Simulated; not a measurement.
**SiO₂: density, localisation and related maps**

Input file:

```
crystal:
  lattice:
    - [5.1030482905, 0.0, 0.0]
    - [-2.5515241452, 4.4193694563, 0.0]
    - [0.0, 0.0, 5.3352369877]
  atoms:
    - { symbol: Si, position: [0.4766091231, 0.0, 0.3333333333] }
    - { symbol: Si, position: [0.0, 0.4766091231, 0.6666666667] }
    - { symbol: Si, position: [0.5233908769, 0.5233908769, 0.0] }
    - { symbol: O, position: [0.4145274489, 0.2557006051, 0.205385241] }
    - { symbol: O, position: [0.7442993949, 0.1588268438, 0.5387185743] }
    - { symbol: O, position: [0.8411731562, 0.5854725511, 0.8720519076] }
    - { symbol: O, position: [0.2557006051, 0.4145274489, 0.794614759] }
    - { symbol: O, position: [0.1588268438, 0.7442993949, 0.4612814257] }
    - { symbol: O, position: [0.5854725511, 0.8411731562, 0.1279480924] }
basis:
  ecutwfc: 520.0
kpoints:
  mp_grid: { grid: [6, 6, 6] }
hamiltonian:
  xc: pbe
  pseudopotentials: { kind: paw, paw: { folder: soft_1 } }
scf:
  occupations: { method: gaussian, width: 0.05 }
output:
  forces: true
  stress: true
  eigenvalues: true
  write_density: true
  write_potential: true
  elf: true
  volumetric_format: npy
```

Launched as:

```sh
dft run input.yaml --threads 2 --pin off --max-ram 4096MiB --backend cpu --events-out ev --progress --plain --runs-dir out
```

Below, planes, directions and counts refer to the conventional cell (a = 5.10 Å, b = 5.10 Å, c = 5.34 Å, α = 90.00°, β = 90.00°, γ = 120.00°).

Space group P3₁21; a point of a scan over the structure, not its minimum; not relaxed (largest force 0.6 eV/Å); PAW files of the earlier set (soft_1).

Level of theory: DFT PBE, scalar-relativistic, plane waves, PAW.

In a PAW calculation such maps are meaningful between the atoms, not at the nuclei.

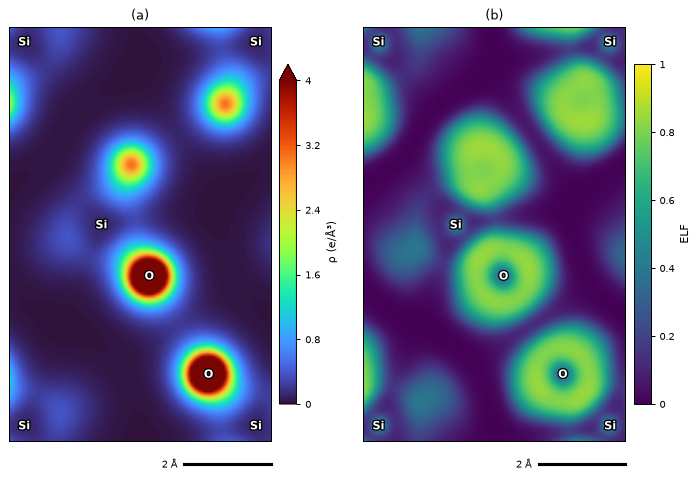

Figure 1. (a) valence pseudo-density; (b) ELF on the (110) plane of the conventional cell.

> Read the bonding off the picture.

Atoms in the plane: Si and O. Atoms just off the plane (O, 0.5 Å away) can leave unmarked features too. Si–O (1.62 Å): ρ at the midpoint is about 1.2 e/Å³; the ELF peaks at about 0.85 between the atoms; a polar covalent bond. Between the atoms the lowest density in this plane is 0.007 e/Å³. The ELF also peaks beside O, away from the bonds: lone-pair regions.

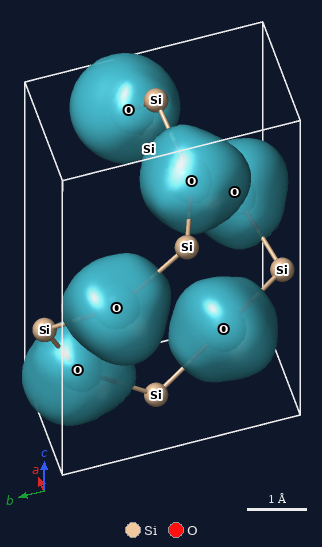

Figure 2. Isosurface of the ELF at 0.7 (cyan), seen at an oblique angle. Only the valence region is drawn (cores and ρ < 0.01 e/Å³ removed). Sticks mark near contacts.

> What do the ELF domains correspond to?

The ELF exceeds this value in six regions on O in which the atom's valence shell and bonds are merged, counted in one cell of 9 atoms. Any copies at cell faces, edges or corners count once.

> Metal or insulator at this level of theory?

It is gapped, with a Kohn–Sham gap of 5.6 eV on the k-point mesh (the band edges may lie off the mesh, which would make the gap smaller).

Time and hardware: the PBE single point behind this (9 atoms in its input) took 3.5 s of wall time on 2 threads of AMD EPYC 9R45 (Zen 5), with a peak memory of 0.49 GiB. The host was shared, so the time is rough. The program was a development build.
